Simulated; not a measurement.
# Single-point calculation of SnSi24C23 (charge −1) (part 1 of 2)

- system: SnSi24C23 (defect cell, 48 atoms in the cell, total charge −1)
- method: DFT, PBE, plane waves, PAW, spin-polarised

The structure derives from a Materials Project entry.

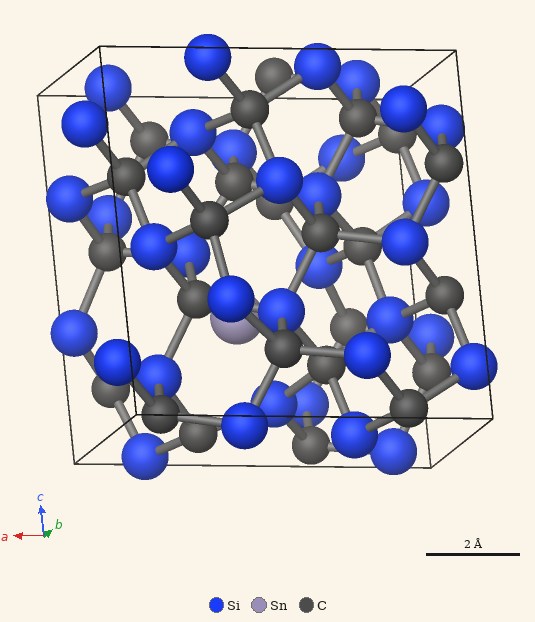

Fig. 1: The input geometry (ball-and-stick view of the cell of the calculation, seen at an oblique angle). An atom can appear more than once, as a periodic image.

## Input file
```yaml
crystal:
  lattice:
    - [-6.1838730361, 0.0, -5.0742922873]
    - [3.0919365181, 5.3553911431, -5.0742922873]
    - [3.0919365181, -5.3553911431, -5.0742922873]
  atoms:
    - { symbol: Si, position: [0.692704437, 0.3593711037, 0.5260377703], spin: 0.2 }
    - { symbol: Si, position: [0.3348115046, 0.0014781713, 0.168144838] }
    - { symbol: Si, position: [0.49739454, 0.1664312454, 0.8278154052] }
    - { symbol: Si, position: [-0.0055179281, 0.1640612066, 0.3330979121] }
    - { symbol: Si, position: [0.4997645788, 0.6611487385, 0.3307278733] }
    - { symbol: Si, position: [0.162999505, 0.3338484569, -0.0020062853] }
    - { symbol: Si, position: [0.8350577046, 0.0015382996, 0.6678652841] }
    - { symbol: Si, position: [0.6671817902, 0.8313270481, -0.0036671617] }
    - { symbol: Si, position: [0.334871633, 0.5011986174, 0.668391038] }
    - { symbol: Si, position: [0.1646603814, 0.8296661716, 0.5005151236] }
    - { symbol: Si, position: [0.8345319507, 0.5017243713, 0.1682049663] }
    - { symbol: Si, position: [0.0001905663, 0.666857233, 0.8335238997] }
    - { symbol: Si, position: [0.2866314136, 0.1569940807, 0.5260208021], spin: 0.2 }
    - { symbol: Si, position: [0.00623144, 0.8297398705, 0.1647758897] }
    - { symbol: Si, position: [0.1630732039, -0.001890777, 0.8395647733] }
    - { symbol: Si, position: [0.6926874687, -0.0467019197, 0.3236607474], spin: 0.2 }
    - { symbol: Si, position: [0.1664152783, 0.4973853221, 0.3336803056] }
    - { symbol: Si, position: [0.8307186554, 0.167013639, -0.0002513884] }
    - { symbol: Si, position: [0.5003469723, 0.833081945, 0.6640519888] }
    - { symbol: Si, position: [0.3314425564, 0.6728981067, -0.0035934628] }
    - { symbol: Si, position: [0.0018347413, 0.3354706257, 0.6744344143] }
    - { symbol: Si, position: [0.8411010809, 0.668501408, 0.5021372924] }
    - { symbol: Si, position: [0.4903274141, 0.3593541354, 0.119964747], spin: 0.2 }
    - { symbol: Si, position: [0.6688039591, 0.5077677476, 0.8351680746] }
    - { symbol: Sn, position: [0.541191412, 0.2078580786, 0.3745247453], spin: 0.2 }
    - { symbol: C, position: [0.2094304776, 0.8760971443, 0.042763811] }
    - { symbol: C, position: [0.3688108525, 0.0342491103, 0.716632393] }
    - { symbol: C, position: [0.8832990597, 0.0354775191, 0.200915777] }
    - { symbol: C, position: [0.3675824437, 0.5499657264, 0.2021441858] }
    - { symbol: C, position: [0.0389516447, 0.2075779083, 0.8781620132] }
    - { symbol: C, position: [0.7150935676, 0.8677709893, 0.5486689703] }
    - { symbol: C, position: [0.5409112416, 0.7114953465, 0.872284978] }
    - { symbol: C, position: [0.2011043227, 0.3820023036, 0.548426901] }
    - { symbol: C, position: [0.0448286798, 0.7056183114, 0.3742445749] }
    - { symbol: C, position: [0.715335637, 0.3817602343, 0.034437656] }
    - { symbol: C, position: [0.875428888, 0.5420955546, 0.7087622213] }
    - { symbol: C, position: [0.5427796827, 0.3817575085, 0.7195306434] }
    - { symbol: C, position: [0.1963682411, 0.0355237745, 0.3746068183] }
    - { symbol: C, position: [0.3688571078, 0.2079401517, 0.0297015744] }
    - { symbol: C, position: [0.88619731, 0.2094463494, 0.5484241752] }
    - { symbol: C, position: [0.3758079888, 0.7079352071, 0.5393876078] }
    - { symbol: C, position: [0.0412685404, 0.3727209412, 0.2091413222] }
    - { symbol: C, position: [0.7060542745, 0.0424746555, 0.8746018738] }
    - { symbol: C, position: [0.541273485, 0.8630349078, 0.2021904411] }
    - { symbol: C, position: [0.2078817615, 0.5431693239, 0.8750183681] }
    - { symbol: C, position: [0.0416850348, 0.8745484282, 0.7098359905] }
    - { symbol: C, position: [0.7150908418, 0.5528639767, 0.376113016] }
    - { symbol: C, position: [0.8765026572, 0.7083517014, 0.0412150948] }
  host:
    lattice:
      - [3.0919365181, 0.0, 0.0]
      - [-1.545968259, 2.6776955715, 0.0]
      - [0.0, 0.0, 5.0742922873]
    atoms:
      - { symbol: Si, position: [0.3333333333, 0.6666666667, 0.4995817071] }
      - { symbol: Si, position: [0.6666666667, 0.3333333333, 0.9995817071] }
      - { symbol: C, position: [0.3333333333, 0.6666666667, 0.8754182929] }
      - { symbol: C, position: [0.6666666667, 0.3333333333, 0.3754182929] }
total_charge: -1
basis:
  ecutwfc: 420
  xc_grid: 2
kpoints:
  mp_grid: { grid: [2, 2, 2], shift: [0.5, 0.5, 0.5] }
hamiltonian:
  xc: pbe
scf:
  occupations: { method: gaussian, width: 0.01 }
  lower_state_search: standard
output:
  forces: true
  eigenvalues: true
magnetization:
  spin_polarized: true
```

Command:
```bash
dft run input.yaml --threads 4 --pin off --max-ram 10240MiB --backend cpu --events-out ev --progress --plain --runs-dir out
```

## What the program printed
```
Engine: dft, x86_64-unknown-linux-gnu
Pseudopotentials: kind: paw
Pseudopotential: Si, paw, valence charge 4, recommended cutoff 420 eV (normal), Si.paw
Pseudopotential: Sn, paw, valence charge 14, recommended cutoff 420 eV (normal), Sn.paw
Pseudopotential: C, paw, valence charge 4, recommended cutoff 420 eV (normal), C.paw
Functional definition: PBE
  parameter kappa = 0.804
  parameter beta = 0.06672455060314922
  exchange = pbe_x(kappa = kappa, mu = beta*pi^2/3)
  correlation = pbe_c(beta = beta)
Crystal: 48 atoms, lattice volume = 504.137 Å³
Basis set: ecut = 420 eV, 9815 PW (Γ), exchange–correlation on 108×108×108 points (8 copies of the dense FFT grid, shifted against one another)
Bands: 150, of which v1, the nominal top of the filled ones, is band 102 counted from 1 (101 counted from 0)
Symmetry: 3 space group operations
Space group: R3 (ITA 146), of the structure as read, at distance tolerance 8.0e-5 Å
Magnetic group: BNS 146.10 (UNI 1240), of the structure as read, at distance tolerance 8.0e-5 Å
k-points: 2 of 8 (time reversal used)
Non-local potential: Si, projectors of the file, l = 0: 2, l = 1: 2, l = 2: 2
Non-local potential: Sn, projectors of the file, l = 0: 2, l = 1: 2, l = 2: 2, l = 3: 2
Non-local potential: C, projectors of the file, l = 0: 2, l = 1: 2, l = 2: 1
PAW form: soft (Blöchl's): semilocal exchange-correlation on the pseudo side does not see the compensation charge
PAW one-centre angular grid: Si, 110 points (default); XC on 64 Gauss nodes
PAW one-centre angular grid: Sn, 590 points (default); XC on 64 Gauss nodes
PAW one-centre angular grid: C, 110 points (default); XC on 64 Gauss nodes
Initial density: superposition of atomic densities (chi_scale 0.1, normalization cell)
Starting moments: Σ|m| = 1 μB on 5 of 48 sites
Initial wavefunctions: pseudopotential atomic-orbital guess
Functional: x = pbe(κ = 0.804, μ = 0.2195149727645171), c = pbe(β = 0.06672455060314922)
SCF iter   1: F=—  HF=-27083.796622 eV  |F-HF|=—  |Δ(HF+E_count)|=         —  Δρ=7.29e-2 (↑7.29e-2 ↓7.29e-2)  dr2=1.30e2  dr2_m=4.15e-2  M=0.000 μB ∫|m|=0.157 μB  β_m=0.30  ethr=3.10e-3  ⟨swp⟩=6.0  Hψ=2730  notcnv=0  defer=77
preconditioner: auto → Resta (q_TF=auto, 2.344 Å⁻¹)  ε∞=4.2  [insulator: Δε(μ)=0.373 eV  Ē_g=13.173 eV  σ=0.010 eV  W_gap=1.00  n_scr=92 (ndim 8)  ℏωp=23.6 eV  f_vac=0.000  D(μ)=0.00/eV (n_scr^D=0)  ε∞_Penn≈4.2]
spin=Collinear: Resta preconditioning applied to the charge; magnetization (m = ρ↑ − ρ↓) channel mixes plain (no charge-response kernel on spin).
SCF iter   2: F=—  HF=-27055.879993 eV  |F-HF|=—  |Δ(HF+E_count)|=    2.79e1  Δρ=4.04e-2 (↑4.04e-2 ↓4.04e-2)  dr2=3.93e1  dr2_m=2.08e-2  M=0.000 μB ∫|m|=0.128 μB  β_m=0.30  ethr=3.10e-3  ⟨swp⟩=3.0  Hψ=1124  notcnv=0  defer=168
SCF iter   3: F=—  HF=-27044.880921 eV  |F-HF|=—  |Δ(HF+E_count)|=    1.10e1  Δρ=1.42e-2 (↑1.40e-2 ↓1.42e-2)  dr2=2.35e0  dr2_m=1.03e-2  M=0.000 μB ∫|m|=0.106 μB  β_m=0.30  ethr=3.10e-3  ⟨swp⟩=3.5  Hψ=996  notcnv=0  defer=168
SCF iter   4: F=—  HF=-27044.515291 eV  |F-HF|=—  |Δ(HF+E_count)|=   3.66e-1  Δρ=2.96e-3 (↑2.86e-3 ↓2.96e-3)  dr2=1.09e-1  dr2_m=5.20e-3  M=0.000 μB ∫|m|=0.082 μB  β_m=0.30  ethr=1.16e-3  ⟨swp⟩=2.0  Hψ=710  notcnv=0  defer=174
SCF iter   5: F=—  HF=-27044.535969 eV  |F-HF|=—  |Δ(HF+E_count)|=   2.07e-2  Δρ=1.44e-3 (↑1.44e-3 ↓1.36e-3)  dr2=1.71e-2  dr2_m=2.67e-3  M=0.000 μB ∫|m|=0.063 μB  β_m=0.30  ethr=5.39e-5  ⟨swp⟩=3.0  Hψ=832  notcnv=0  defer=174
SCF iter   6: F=—  HF=-27044.543802 eV  |F-HF|=—  |Δ(HF+E_count)|=   7.83e-3  Δρ=6.67e-4 (↑5.15e-4 ↓6.67e-4)  dr2=2.06e-3  dr2_m=1.38e-3  M=0.000 μB ∫|m|=0.049 μB  β_m=0.30  ethr=8.45e-6  ⟨swp⟩=3.0  Hψ=847  notcnv=0  defer=174
Mixer restart at iter 6: flushing history
spin-set hold released at iteration 6 (site moments contracting): the magnetisation degrees of freedom join the quasi-Newton model from the next iteration; the mixer history was flushed
SCF iter   7: F=—  HF=-27044.544142 eV  |F-HF|=—  |Δ(HF+E_count)|=   3.40e-4  Δρ=4.72e-4 (↑3.75e-4 ↓4.72e-4)  dr2=8.90e-4  dr2_m=7.17e-4  M=0.000 μB ∫|m|=0.038 μB  β_m=0.64  ethr=1.01e-6  ⟨swp⟩=2.0  Hψ=574  notcnv=0  defer=174
SCF iter   8: F=—  HF=-27044.544928 eV  |F-HF|=—  |Δ(HF+E_count)|=   7.86e-4  Δρ=6.47e-5 (↑6.47e-5 ↓6.40e-5)  dr2=3.83e-5  dr2_m=1.14e-5  M=0.000 μB ∫|m|=0.009 μB  β_m=0.73  ethr=4.38e-7  ⟨swp⟩=2.0  Hψ=833  notcnv=0  defer=174
SCF iter   9: F=—  HF=-27044.545507 eV  |F-HF|=—  |Δ(HF+E_count)|=   5.79e-4  Δρ=2.30e-5 (↑2.30e-5 ↓2.14e-5)  dr2=5.40e-6  dr2_m=1.21e-6  M=0.000 μB ∫|m|=0.003 μB  β_m=0.85  ethr=1.89e-8  ⟨swp⟩=2.0  Hψ=859  notcnv=0  defer=174
SCF iter  10: F=—  HF=-27044.545514 eV  |F-HF|=—  |Δ(HF+E_count)|=   7.40e-6  Δρ=5.72e-6 (↑4.13e-6 ↓5.72e-6)  dr2=3.52e-7  dr2_m=5.37e-8  M=0.000 μB ∫|m|=0.001 μB  β_m=0.88  ethr=2.66e-9  ⟨swp⟩=2.0  Hψ=822  notcnv=0  defer=174
SCF iter  11: F=—  HF=-27044.545515 eV  |F-HF|=—  |Δ(HF+E_count)|=   2.73e-7  Δρ=1.05e-6 (↑1.05e-6 ↓9.89e-7)  dr2=1.89e-8  dr2_m=1.70e-9  M=0.000 μB ∫|m|=0.000 μB  β_m=0.84  ethr=4.93e-11  ⟨swp⟩=15.0  Hψ=4196  notcnv=0
SCF iter  12: F=—  HF=-27044.545515 eV  |F-HF|=—  |Δ(HF+E_count)|=   1.58e-9  Δρ=3.52e-7 (↑3.52e-7 ↓3.12e-7)  dr2=1.02e-9  dr2_m=3.11e-10  M=0.000 μB ∫|m|=0.000 μB  β_m=0.91  ethr=9.30e-12  ⟨swp⟩=3.0  Hψ=1430  notcnv=0
SCF iter  13: F=-27044.545515 eV  HF=-27044.545515 eV  |F-HF|=4.73e-11  |Δ(HF+E_count)|=   1.11e-9  Δρ=9.70e-8 (↑9.52e-8 ↓9.70e-8)  dr2=1.70e-10  dr2_m=1.37e-11  M=0.000 μB ∫|m|=0.000 μB  ethr=1.00e-12  ⟨swp⟩=2.0  Hψ=1024  notcnv=0
SCF 1 converged in 13 iterations: F = -27044.545515 eV  dr2 = 1.70e-10
  greatest PAW one-centre occupation: 0.989 electrons in one spin orbital (limit 2), on the Sn atom at site 24 (counted from 0), in its partial waves of l = 2
```

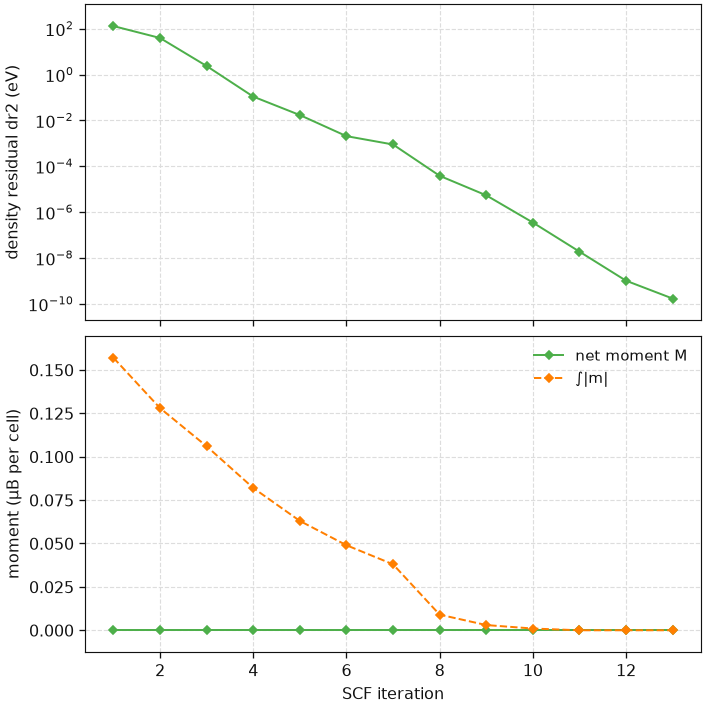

Fig. 2: Convergence of the self-consistent field: density residual dr2 and magnetic moment against the SCF iteration. The residual falls at every step. The net moment stays at 0.0 μB per cell, and ∫|m| falls to zero.

```
WARN: the starting moments were not kept: the SCF closed with an absolute magnetisation of 1.3e-5 μB, where they sum to 1 μB in size (5 sites). That is at most 0.1 of that sum. Measured as dr2_m measures the in/out step, that magnetisation stands 2.9e-12 eV from none, at or under the dr2_threshold of 1.0e-7 eV: it is no larger than a step whose dr2_m would equal this threshold. The system may hold no moment; this SCF shows only that its start led to no more than that. To try another start: raise the starting moments (crystal.atoms[].spin, magnetization.per_species, magnetization.initial_magnetization, or on a non-collinear deck that types none of these the spinor_matrix: blocks that start its atoms; where the total moment is fixed, keep their sum and leave initial_magnetization as it is; typed ones take the place of any that the run laid by itself, positive ones on a crystal's lanthanoids without a Hubbard term where scf.initial_density.shell_occupations: [] is typed) or, if the notice of its spin-set hold's release reads "site moments contracting" or "site moments show no strong build", lengthen the hold (scf.mixing.spin_hold: { on: { confirm: 4 } }). Each may lead to a state that holds a moment. A second SCF, from the converged charge density, with the starting moments and any scf.initial_density.shell_occupations laid on it anew, would have followed, and was not run: the deck does not ask for one (magnetization.retry_lost_moments is false, the default). To let it run, set magnetization.retry_lost_moments: true and run the deck again, where that key's refused combinations let it; where memory then withholds it, that run's warning says so.
SCF converged after 13 iterations
Magnetization: 0.0000 μB (101.5000 up, 101.5000 down)
Absolute magnetization: 0.0000 μB (∫|ρ↑−ρ↓|, with the PAW one-centre terms)
Spin contamination: 0.0000 ħ² per cell (⟨S²⟩ above its minimum at these occupations)
Per-site moments (μB) at R_I (Å): [(-4.268994404087211e-7, 0.7711036036562295), (1.8099490879880024e-8, 0.787322223121318), (4.9938953224622606e-8, 0.7686097350391186), (4.9938953201068955e-8, 0.7686097350391184), (4.9938953237392593e-8, 0.7686097350391179), (2.0347052467076227e-9, 0.769555092104271), (3.2040998628910464e-8, 0.7797318824286465), (2.034705216824847e-9, 0.7695550921042712), (3.204099856480791e-8, 0.7797318824286467), (2.0347052365193226e-9, 0.7695550921042712), (3.20409985452523e-8, 0.7797318824286467), (-3.697703461456696e-8, 0.7777539109078248), (-1.6224382845588173e-7, 0.7700486182816573), (1.0577387640832881e-8, 0.7665642511962004), (1.0577387640463635e-8, 0.7665642511962006), (-1.6224382844469827e-7, 0.7700486182816583), (5.9154247305096845e-8, 0.7757663059429112), (5.9154247279438695e-8, 0.7757663059429117), (5.915424736673113e-8, 0.7757663059429115), (1.0577387637059699e-8, 0.7665642511962004), (2.2170668413738978e-8, 0.7614808079188723), (2.2170668440373624e-8, 0.7614808079188721), (-1.6224382852404154e-7, 0.7700486182816575), (2.217066842784325e-8, 0.7614808079188725), (7.653575408775276e-8, 0.9514164507607672), (1.2044571160584048e-7, 0.7665642511962004), (-2.2936529244392472e-8, 0.7676821071635304), (-2.2936529181334482e-8, 0.76768210716353), (-2.2936529196508243e-8, 0.76768210716353), (8.209703775521375e-9, 0.7697903608061477), (-4.985270685653798e-8, 0.7614808079188721), (8.20970385270005e-9, 0.7697903608061478), (-4.985270690407951e-8, 0.7614808079188723), (8.209703833255495e-9, 0.7697903608061479), (-4.98527069367444e-8, 0.7614808079188725), (1.9618915116599938e-7, 0.7739220746094035), (1.862185431086266e-7, 0.7700462413908736), (6.68849395728423e-8, 0.7686097350391184), (6.688493956847056e-8, 0.7686097350391186), (1.862185430798784e-7, 0.7700462413908737), (-4.7867022160110107e-8, 0.7821893979004384), (-4.78670222142427e-8, 0.7821893979004384), (-4.7867022147046403e-8, 0.7821893979004377), (6.688493958218586e-8, 0.7686097350391179), (6.950984933074171e-8, 0.7777539109078251), (6.950984936986112e-8, 0.7777539109078251), (1.8621854311031394e-7, 0.7700462413908739), (6.950984932766636e-8, 0.7777539109078248)]
Free energy (F): -27044.545515 eV
Harris-Foulkes:  -27044.545515 eV  (|F-HF|=4.73e-11)
Internal energy: -27044.545515 eV  (E = F + TS)
E sigma→0 (E₀):  -27044.545515 eV
Fermi energy:    12.711076 eV
```

Run time: a run of the calculation behind this (48 atoms in its input) took 28 s on 4 threads of Arm Neoverse V1, with a peak memory of 2 GiB. The machine was shared, and the program was a development build.
